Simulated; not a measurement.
**Single-point calculation, with input and output: InHBr$_{2}$ (charge +1)**

- system: InHBr$_{2}$, charge +1, multiplicity 2
- method: UKS rPW86-PBE/def2-SVPD

Some settings of this run were made unusual or wrong on purpose. The geometry comes from this level: PBE0-D4/def2-TZVP. Figures and captions count atoms from 1; the log counts them from 0 in places.

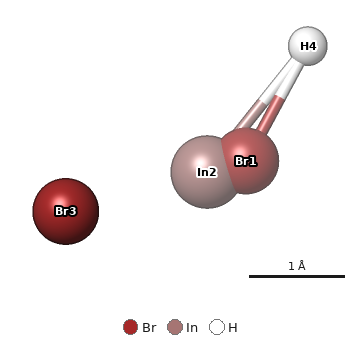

Figure 1. The structure as given in the input (ball-and-stick view, seen at a tilt; atoms are numbered from 1 in the order of the input). Sticks mark near contacts.

**The input**
```yaml
crystal:
  periodic: [false, false, false]
  atoms:
    - {symbol: Br, position_ang: [0.450685, 0.434341, 0.144011]}
    - {symbol: In, position_ang: [0.150685, 0.134341, 0.144011]}
    - {symbol: Br, position_ang: [0.611891, -2.255847, -0.164539]}
    - {symbol: H, position_ang: [1.075214, 1.143570, 1.149104]}
basis:
  gaussian: {orbitals: def2-SVPD}
total_charge: 1
magnetization: {spin_polarized: true, initial_magnetization: 1}
hamiltonian: {xc: {name: rPW86-PBE}}
output: {forces: true}
```

Launched with:
```bash
dft run in.yaml --threads 4 --pin off --events-out ev --progress --plain --max-ram 10444MiB
```

**What the program printed**
```
Functional definition: rPW86-PBE
  name "rPW86-PBE"
  cite "Murray, Lee & Langreth, J. Chem. Theory Comput. 5, 2754 (2009) doi:10.1021/ct900365q"
  cite "Perdew, Burke & Ernzerhof, Phys. Rev. Lett. 77, 3865 (1996) doi:10.1103/PhysRevLett.77.3865"
  parent pbe
  exchange = rpw86_x
  correlation = pbe_c
1295 factors; their error is unknown
mean field evaluation 1: about -140947.7791 eV, gradient 8.0e1 eV
mean field evaluation 2: about -140939.6217 eV, gradient 6.7e1 eV
mean field evaluation 4: about -140953.2231 eV, gradient 2.6e1 eV
mean field evaluation 8: about -140957.6656 eV, gradient 3.4e-1 eV
mean field evaluation 16: about -140957.5988 eV, gradient 5.5e-4 eV
mean field evaluation 32: about -140957.4534 eV, gradient 1.3e0 eV
a density is far from that of the atoms, so the factors are made again for it
1401 factors; integrals over basis functions are off by at most 1.5e-4 eV
mean field -140957.59638907 eV, -5180.0961228078 hartree, gradient 1.7e-5 eV, S^2 0.751760; 0 other end points of the search recorded, 0 dependent functions left out
the calculation of the forces begins
reference -140957.59652526 eV, -5180.0961278128 hartree; 46, 45 occupied and 76, 77 virtual orbitals, 1401 factors
Total energy: -140957.59652526 eV, -5180.0961278128 hartree
Atom 0 at     0.450685     0.434341     0.144011 Å, force 20433.612125 20442.644894    -2.930733 eV/Å
Atom 1 at     0.150685     0.134341     0.144011 Å, force -20435.590535 -20442.047958    -0.744047 eV/Å
Atom 2 at     0.611891    -2.255847    -0.164539 Å, force    -0.380151    -2.441101     0.065517 eV/Å
Atom 3 at     1.075214     1.143570     1.149104 Å, force     2.358560     1.844165     3.609263 eV/Å
Dipole moment:    -0.225866     0.634399     0.188713 e Å
```

**What the run reported**

| quantity | value |
| --- | --- |
| outcome | converged |
| total energy | −140957.5965 eV |
| ⟨S²⟩ | 0.752 |
| SCF solution under orbital rotations | stable |
| largest force (length of the vector) | 28904.856 eV/Å |
| hardware | 4 threads of Arm Neoverse V2, 23 GiB of memory available, shared host |
| wall time | 20 s (CPU time 74 s) |
| peak memory | 0.42 GiB |

**Diagnosis**

This input holds a deliberate fault: two atoms are placed far too close. The program still converged, but the numbers can't be taken as results for the intended system.
